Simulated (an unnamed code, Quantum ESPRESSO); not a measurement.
## TmN: heat capacity C_V against temperature, fitted and tested on a withheld row

System: TmN, 1 Tm and 1 N in the cell, space group Fm-3m. Cell as run: a = 3.355, b = 3.355, c = 3.355 Å, angles 60.0, 60.0, 60.0°, 2 atoms.

Method: DFT PBEsol, scalar-relativistic, plane waves, PseudoDojo norm-conserving, 4f in core pseudopotentials (Quantum ESPRESSO 7.5). Settings shared by all rows: cutoff 72 Ry, 12×12×12 k-mesh, Gaussian occupations, smearing width 0.002 Ry, 4×4×4 q-mesh, acoustic sum rule “simple”, DOS mesh 16×16×16. The files freeze the 4f shell of Tm into the core, so its moment is left out. QE PseudoDojo and the unnamed code, PseudoDojo differ by 1.4 cm⁻¹ in the root mean square and by 3.4 cm⁻¹ at most, 0.6 % of the highest mode compared (acoustic modes at Γ left out; ph.x's values are those before the sum rule). These are harmonic frequencies at zero temperature: anharmonic shifts and linewidths and thermal expansion are left out. Spin-orbit coupling is left out, which can matter for the heavy elements here. The 4f electrons are frozen in the core as for a trivalent ion, in files made for PBE, so their moments and any magnetic order are left out. The cutoff lies under the value recommended for these files.

Harmonic thermodynamic functions per atom, summed over the density of states scaled to three modes an atom; melting is ignored.

The table, with one value held back:

```
temperature (K)  heat capacity C_V (J/mol-atom/K)
              0                              0.00
             50                              4.35
            100                             10.44
            200                             17.66
            300                             20.95
            400                             22.50
            500                             23.32
            600                                 ?
            700                             24.08
            800                             24.28
            900                             24.41
           1000                             24.51
```

**Question.** Fit the rows given and predict the heat capacity C_V at temperature = 600 K.

**Law.** At high temperature the harmonic heat capacity approaches 3R as C_V = 3R (1 − Θ²/20T² + b/T⁴), a parabola in 1/T², with Θ the second-moment Debye temperature. Only rows above 0.85 × 3R are used. In symbols, C_V = c0 + c1 w + c2 w², w = 10⁴/T², with heat capacity C_V in J/mol-atom/K.

**Fit.** Least squares on 6 rows gives c0 = 24.9307, c1 = -42.8094 and c2 = 62.7719.

```
temperature (K)         w  computed     fit  computed − fit
            400    0.0625     22.50  22.500           0.000
            500      0.04     23.32  23.319           0.001
            700  0.020408     24.08  24.083          -0.003
            800  0.015625     24.28  24.277           0.003
            900  0.012346     24.41  24.412          -0.002
           1000      0.01     24.51  24.509           0.001
```

The intercept, 24.93, stands against 3R = 24.94 J/(mol K). From the linear term, Θ = √(−20 × 10⁴ c1 / c0) = 586 K.

**Prediction.** At temperature = 600 K, w = 0.027778, so the law predicts 23.790 J/mol-atom/K. The computed value is 23.78 J/mol-atom/K, 0.010 below the prediction (under 0.1 % of it). The row lies between fitted rows, so this is an interpolation. The miss is 5 times the rms residual of the fit, 0.002.

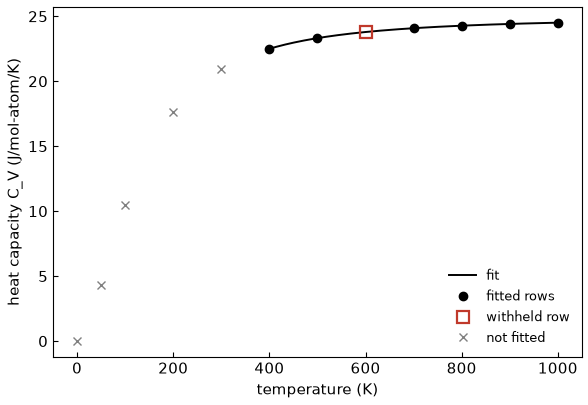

The rows, the fitted law and the withheld row.

Measured cost of this study's runs, whether or not they are used above (PBEsol, TmN, 2 atoms, k-mesh 12×12×12, cutoff 72 Ry), on shared hosts:

| program | run | q-mesh | hardware | wall time |
| --- | --- | --- | --- | --- |
| Quantum ESPRESSO's pw.x | SCF | – | 4 MPI ranks of AMD EPYC 9R45 (Zen 5) | 5.4 s |
| Quantum ESPRESSO's ph.x | phonons by linear response | 4×4×4 | 4 MPI ranks of AMD EPYC 9R45 (Zen 5) | 23 min |
| Quantum ESPRESSO's matdyn.x | phonon density of states | 4×4×4 | 1 thread of AMD EPYC 9R45 (Zen 5) | 4.3 s |

Each time is that of one step. Some steps read the files of earlier runs, which need not all be listed here.

[Host names and launcher messages were left out of these logs when they were recorded.]

[Logs are printed without paths, hosts, clocks, repeated set-up lines and the standing remarks that a program may print on its own settings, such as how far it seeks lower states.]

[Hosts, paths, dates, database ids (printed as entryN), source tags and the programs' standing remarks are cut or masked in the printed files.]
